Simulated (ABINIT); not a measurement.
# NaH (Fm-3m): G0W0 with ABINIT, start to end

Wanted: ground state, empty states, screening and self-energy for NaH (Fm-3m).

Calculated with ABINIT 10.8.3; PBE and many-body steps on it, plane waves.

**1. The starting structure**

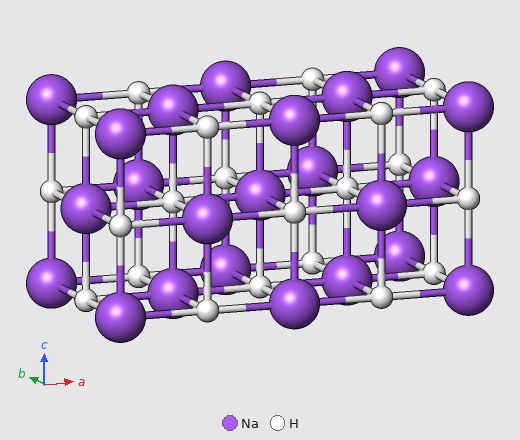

The starting structure, seen slightly off an axis (sodium purple, hydrogen white). 2×1×1 cells are drawn. This picture shows the conventional cell, with its axes. Some periodic images of atoms are drawn too.

Coordinates:

```cif
data_structure
_symmetry_space_group_name_H-M 'P 1'
_symmetry_Int_Tables_number 1
_cell_length_a 3.3749
_cell_length_b 3.3749
_cell_length_c 3.3749
_cell_angle_alpha 60.000
_cell_angle_beta 60.000
_cell_angle_gamma 60.000
_cell_volume 27.18
loop_
_atom_site_label
_atom_site_type_symbol
_atom_site_fract_x
_atom_site_fract_y
_atom_site_fract_z
_atom_site_occupancy
Na1 Na 0.00000 0.00000 0.00000 1
H2 H 0.50000 0.50000 0.50000 1
```

The cell and positions are those that the Materials Project relaxed with its own functionals (PBE, PBE+U or r2SCAN), kept fixed.

**2. Ground state**

This step: ABINIT 10.8.3; DFT, PBE, plane waves, norm-conserving pseudopotentials.

The ground-state density comes first.

run.abi

```
acell 3*1.0 Angstrom
rprim 
  -0.000000000000 2.386421665200 2.386421665200
  2.386421665200 -0.000000000000 2.386421665200
  2.386421665200 2.386421665200 -0.000000000000
ntypat 2
znucl 11 1
natom 2
typat 1 2
xred 
  0.000000000000 0.000000000000 0.000000000000
  0.500000000000 0.500000000000 0.500000000000
pp_dirpath "pseudos"
pseudos "Na.upf, H.upf"
ecut 38
ngkpt 8 8 8
nshiftk 1
shiftk 0 0 0
kptopt 1
chksymbreak 0
nband 10
occopt 1
tolvrs 1e-10
nstep 60
prtwf 0
optforces 0
optstress 0
indata_prefix "in"
outdata_prefix "out"
tmpdata_prefix "tmp"
```

On the command line:

```sh
OMP_NUM_THREADS=1 mpirun -n 4 abinit run.abi > log
```

Numbers of over 12 decimals in the logs are rounded to 6 here.

Log:

```text
.Version 10.8.3 of ABINIT. v10.8.2 released Aug 2026.

 Symmetries : space group Fm -3 m (#225); Bravais cF (face-center cubic)
================================================================================
 Values of the parameters that define the memory need of the present run
     intxc =       0    ionmov =       0      iscf =       7    lmnmax =       4
     lnmax =       4     mgfft =      36  mpssoang =       2    mqgrid =    3001
     natom =       2  nloc_mem =       1    nspden =       1   nspinor =       1
    nsppol =       1      nsym =      48    n1xccc =       0    ntypat =       2
    occopt =       1   xclevel =       2
-    mband =          10        mffmem =           1         mkmem =           8
       mpw =        2068          nfft =       46656          nkpt =          29
================================================================================
  Rough estimation (10% accuracy) of disk space for files :
================================================================================

--------------------------------------------------------------------------------
------------- Echo of variables that govern the present computation ------------
--------------------------------------------------------------------------------
 -outvars: echo values of preprocessed input variables --------
            acell      1.8897261259E+00  1.8897261259E+00  1.8897261259E+00 Bohr

      chksymbreak           0
             ecut      3.80000000E+01 Hartree
-          fftalg         312

              ixc     -101130
              kpt      0.00000000E+00  0.00000000E+00  0.00000000E+00
                       1.25000000E-01  0.00000000E+00  0.00000000E+00
                       2.50000000E-01  0.00000000E+00  0.00000000E+00
                       3.75000000E-01  0.00000000E+00  0.00000000E+00
                       5.00000000E-01  0.00000000E+00  0.00000000E+00
                       1.25000000E-01  1.25000000E-01  0.00000000E+00
                       2.50000000E-01  1.25000000E-01  0.00000000E+00
                       3.75000000E-01  1.25000000E-01  0.00000000E+00
                       5.00000000E-01  1.25000000E-01  0.00000000E+00
   [... 18 further rows ...]
                      -3.75000000E-01  5.00000000E-01  1.25000000E-01
                      -2.50000000E-01  5.00000000E-01  2.50000000E-01
         kptrlatt        8    0    0      0    8    0      0    0    8
          kptrlen      5.10212431E+01
P           mkmem           8
            natom           2
            nband          10
            ngfft          36      36      36
             nkpt          29
            nstep          60
             nsym          48
           ntypat           2
              occ      2.000000  2.000000  2.000000  2.000000  2.000000  0.000000
                       0.000000  0.000000  0.000000  0.000000
        optforces           0
        optstress           0
            prtwf           0
            rprim     -0.0000000000E+00  2.3864216652E+00  2.3864216652E+00
[...]
spgroup         225

           tolvrs      1.00000000E-10

             xred      0.0000000000E+00  0.0000000000E+00  0.0000000000E+00
[...]
znucl       11.00000    1.00000

================================================================================

 chkinp: Checking input parameters for consistency.

================================================================================
== DATASET  1 ==================================================================
-   mpi_nproc: 4, omp_nthreads: 1 (-1 if OMP is not activated)

--- !DatasetInfo
iteration_state: {dtset: 1, }
dimensions: {natom: 2, nkpt: 29, mband: 10, nsppol: 1, nspinor: 1, nspden: 1, mpw: 2068, }
cutoff_energies: {ecut:  38.0, pawecutdg:  -1.0, }
electrons: {nelect:   1.00000000E+01, charge:   0.00000000E+00, occopt:   1.00000000E+00, tsmear:   1.00000000E-02, }

 Real(R)+Recip(G) space primitive vectors, cartesian coordinates (Bohr,Bohr^-1):
 R(1)=  0.0000000  4.5096834  4.5096834  G(1)= -0.1108725  0.1108725  0.1108725
 R(2)=  4.5096834  0.0000000  4.5096834  G(2)=  0.1108725 -0.1108725  0.1108725
 R(3)=  4.5096834  4.5096834  0.0000000  G(3)=  0.1108725  0.1108725 -0.1108725
 Unit cell volume ucvol=  1.8342906E+02 bohr^3
 Angles (23,13,12)=  6.00000000E+01  6.00000000E+01  6.00000000E+01 degrees

 getcut: wavevector=  0.0000  0.0000  0.0000  ngfft=  36  36  36
         ecut(hartree)=     38.000   => boxcut(ratio)=   2.03416

--- Pseudopotential description ------------------------------------------------
- Na Generated using ONCVPSP code by D. R. Hamann
- 11.00000   9.00000  171031                  znucl, zion, pspdat
12 -101130 1 -1 1992                          pspcod,pspxc,lmax,lloc,mmax
     nproj     2     2
  pspatm : epsatm=    9.36084378
         --- l  ekb(1:nproj) -->
[...]
pspatm: atomic psp has been read  and splines computed

- H Generated using ONCVPSP code by D. R. Hamann
-  1.00000   1.00000  171031                  znucl, zion, pspdat
12 -101130 1 -1 1166                          pspcod,pspxc,lmax,lloc,mmax
     nproj     2     1
  pspatm : epsatm=    0.36186929
         --- l  ekb(1:nproj) -->
             0   -1.701123   -0.534484
             1   -0.503321
 pspatm: atomic psp has been read  and splines computed

   9.72271307E+01                                ecore*ucvol(ha*bohr**3)
--------------------------------------------------------------------------------

_setup2: Arith. and geom. avg. npw (full set) are    2052.658    2052.646

================================================================================

--- !BeginCycle
iteration_state: {dtset: 1, }
solver: {iscf: 7, nstep: 60, nline: 4, wfoptalg: 0, }
tolerances: {tolvrs: 1.00E-10, }

     iter   Etot(hartree)      deltaE(h)  residm     vres2
 ETOT  1  -46.291529577558    -4.629E+01 3.350E-02 7.365E+01
 ETOT  2  -46.311239076896    -1.971E-02 1.175E-03 1.482E+00
 ETOT  3  -46.311321910659    -8.283E-05 1.099E-04 2.517E-02
 ETOT  4  -46.311322770403    -8.597E-07 4.265E-05 5.223E-03
 ETOT  5  -46.311323866147    -1.096E-06 4.441E-06 9.458E-05
 ETOT  6  -46.311323869174    -3.027E-09 6.525E-06 1.708E-06
 ETOT  7  -46.311323869364    -1.902E-10 3.206E-07 1.550E-08
 ETOT  8  -46.311323869363     1.812E-12 8.950E-07 4.010E-10
 ETOT  9  -46.311323869365    -2.707E-12 4.204E-08 1.143E-12

 At SCF step    9       vres2   =  1.14E-12 < tolvrs=  1.00E-10 =>converged.

--- !ResultsGS
iteration_state: {dtset: 1, }
comment   : Summary of ground state results
lattice_vectors:
- [ -0.0000000,   4.5096834,   4.5096834, ]
- [  4.5096834,  -0.0000000,   4.5096834, ]
- [  4.5096834,   4.5096834,  -0.0000000, ]
lattice_lengths: [   6.37766,    6.37766,    6.37766, ]
lattice_angles: [ 60.000,  60.000,  60.000, ] # degrees, (23, 13, 12)
lattice_volume:   1.8342906E+02
convergence: {deltae: -2.707E-12, res2:  1.143E-12, residm:  4.204E-08, diffor:  0.000E+00, }
etotal    :  -4.63113239E+01
entropy   :   0.00000000E+00
fermie    :  -1.85221226E-02
cartesian_stress_tensor: null
pressure_GPa: null
xred      :
- [  0.0000E+00,   0.0000E+00,   0.0000E+00, Na]
- [  5.0000E-01,   5.0000E-01,   5.0000E-01,  H]
cartesian_forces: null
force_length_stats: {min: null, max: null, mean: null, }

 Integrated electronic density in atomic spheres:
 ------------------------------------------------
 Atom  Sphere_radius  Integrated_density
    1        2.00000          7.95583987
    2        2.00000          1.20983588
================================================================================

 ----iterations are completed or convergence reached----

 Mean square residual over all n,k,spin=   24.582E-11; max=  42.037E-09
 reduced coordinates (array xred) for    2 atoms
       0.000000000000      0.000000000000      0.000000000000
       0.500000000000      0.500000000000      0.500000000000
 rms dE/dt=  0.0000E+00; max dE/dt=  0.0000E+00; dE/dt below (all hartree)
    1       0.000000000000      0.000000000000      0.000000000000
    2       0.000000000000      0.000000000000      0.000000000000

 cartesian coordinates (angstrom) at end:
    1      0.000000     0.000000     0.000000
    2      2.386422     2.386422     2.386422
 length scales=  1.889726125908  1.889726125908  1.889726125908 bohr
              =  1.000000000000  1.000000000000  1.000000000000 angstroms
 prteigrs : about to open file out_EIG
 Fermi (or HOMO) energy (hartree) =  -0.01852   Average Vxc (hartree)=  -0.28806
 Eigenvalues (hartree) for nkpt=  29  k points:
 kpt#   1, nband= 10, wtk=  0.00195, kpt=  0.0000  0.0000  0.0000 (reduced coord)
  -1.86278   -0.82977   -0.82977   -0.82977   -0.15514    0.37653    0.56757    0.56757
   0.56757    0.59999
 prteigrs : prtvol=0 or 1, do not print more k-points.

--- !EnergyTerms
iteration_state     : {dtset: 1, }
comment             : Components of total free energy in Hartree
kinetic             :  2.84203933901283E+01
hartree             :  1.82320670895163E+01
xc                  : -7.24742259390473E+00
Ewald energy        : -2.19291383513425E+01
psp_core            :  5.30053031163804E-01
local_psp           : -4.93951463479214E+01
non_local_psp       : -1.49221300870052E+01
total_energy        : -4.63113238693654E+01
total_energy_eV     : -1.26019532137202E+03
band_energy         : -8.83408900431499E+00

== END DATASET(S) ==============================================================
================================================================================

 -outvars: echo values of variables after computation  --------
           etotal     -4.6311323869E+01
            nband          10
             nkpt          29
          spgroup         225
 [... the other variables as echoed above ...]

 Calculation completed.
```

Elapsed: 6.3 s, on 4 MPI ranks of Intel Xeon Platinum 8488C (Sapphire Rapids), shared host; peak memory 0.3 GiB; 24 s of CPU time.

This step gave:

```yaml
total_energy: -1260.1953 eV
gap: 3.829 eV
k_of_the_valence_top: -0.25, 0.5, 0.25
k_of_the_conduction_bottom: 0.5, 0, 0
least_direct_gap: 4.708 eV
```

The gap is indirect, with the least direct gap 0.88 eV higher.

(Part 1 of 3 ends here.)

[Paths, hosts, dates, memory and timing lines, banners, echoed tables and standing remarks are left out of the program output.]

[Logs are printed without paths, hosts, clocks, repeated set-up lines and the standing remarks that a program may print on its own settings, such as how far it seeks lower states.]

[Runs of the session that timed out or met a known fault of the program may be left out.]

[Hosts, paths, dates, database ids (printed as entryN), source tags and the programs' standing remarks are cut or masked in the printed files.]

[G0W0 gaps are taken among the corrected bands and points alone; a level outside them can change the order at an edge.]

[Where the unnamed code stands beside ABINIT at settings called matched, ABINIT's density can come from a denser mesh and the files from another edition; pairs whose starting gaps differed by over 0.03 eV were left out, so agreement reads better than it is.]
